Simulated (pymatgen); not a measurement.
# AgBiSCl₂ seen with X-rays and with neutrons

AgBiSCl₂ (space group Cmcm, No. 63), a = 3.971 Å, b = 13.712 Å and c = 8.824 Å. The two patterns below are simulations from the same structure, for Co Kα radiation (1.7903 Å) and neutrons of 1.594 Å (without magnetic scattering). The axis d doesn’t depend on the wavelength, so lines of the same planes stand at the same place.

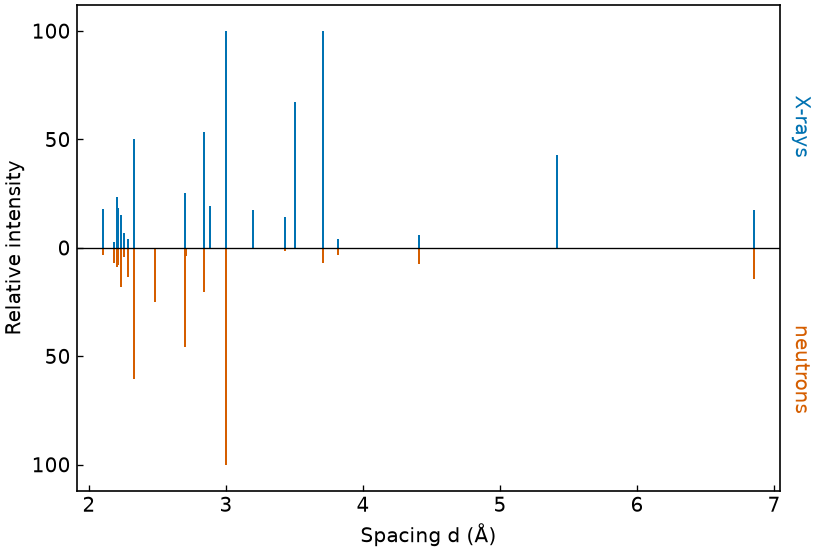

In the range that both cover, (022) (d = 3.710 Å) is the strongest line with X-rays and (130) (d = 2.998 Å) with neutrons. (022) goes from 100 % with X-rays to 7 % with neutrons. X-rays scatter from electrons, so Bi with 83 of them outweighs S with 16, and the atoms' scattering falls off towards small d. Neutrons scatter from nuclei, without such a fall-off, and with scattering lengths that have nothing to do with the number of electrons: 8.5 fm for Bi, 5.9 fm for Ag, 9.6 fm for Cl and 2.8 fm for S. Both patterns are scaled to their strongest line in the range shown; lines under about 0.5 % are missing.

Measured cost of the runs behind these results (pymatgen, AgBiSCl2), all on 1 thread of Intel Xeon Platinum 8488C (Sapphire Rapids), shared host:

| run | wall time |
| --- | --- |
| X-ray powder pattern | 1.3 s |
| neutron powder pattern | 1.3 s |
